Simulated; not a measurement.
# HfO₂: Seebeck coefficient of holes and electrons

HfO₂, cubic, space group Fm3̄m (No. 225), a = 5.044 Å. The bands were computed in the unnamed code with PBEsol on 18 × 18 × 18 k-points. The Boltzmann equation is solved for rigid bands with a constant relaxation time τ.

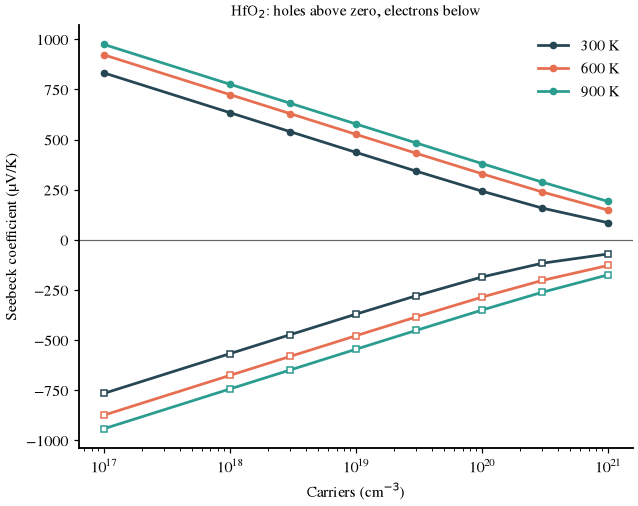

**Which carriers give the larger |S| at 300 K and 10²⁰ cm⁻³?** Holes: 242 µV/K against 185 µV/K.

**What is S of holes at 10¹⁹ cm⁻³ and 300 K?** About 436 µV/K.

**What does heating to 900 K do to it?** |S| rises to 578 µV/K.

**Why does |S| fall with doping?** More carriers bring the Fermi level closer to the band of the holes or into it, so that each carries less energy relative to the Fermi level.

The bands have no spin–orbit coupling, which in a crystal with Hf shifts and splits the band edges somewhat. Pure HfO₂ takes this form only at high temperature.

Measured cost of this study's runs, whether or not they are used above (unnamed code, PBEsol, HfO2, 3 atoms, k-mesh 6×6×6, cutoff 600 eV), all on 4 threads of Arm Neoverse V2, shared host:

| run | dense mesh | runs | wall time |
| --- | --- | --- | --- |
| SCF | – | 1 | 0.63 s |
| cell relaxation | – | 3 | 1.4 to 1.8 s each |
| SCF, dense-mesh levels and bands, from a saved state | 18×18×18 | 1 | 2.8 s |
| SCF and states at listed k-points, from a saved state | – | 3 | 0.78 to 2.6 s each |

Each time is that of one step. Some steps read the files of earlier runs, which need not all be listed here.
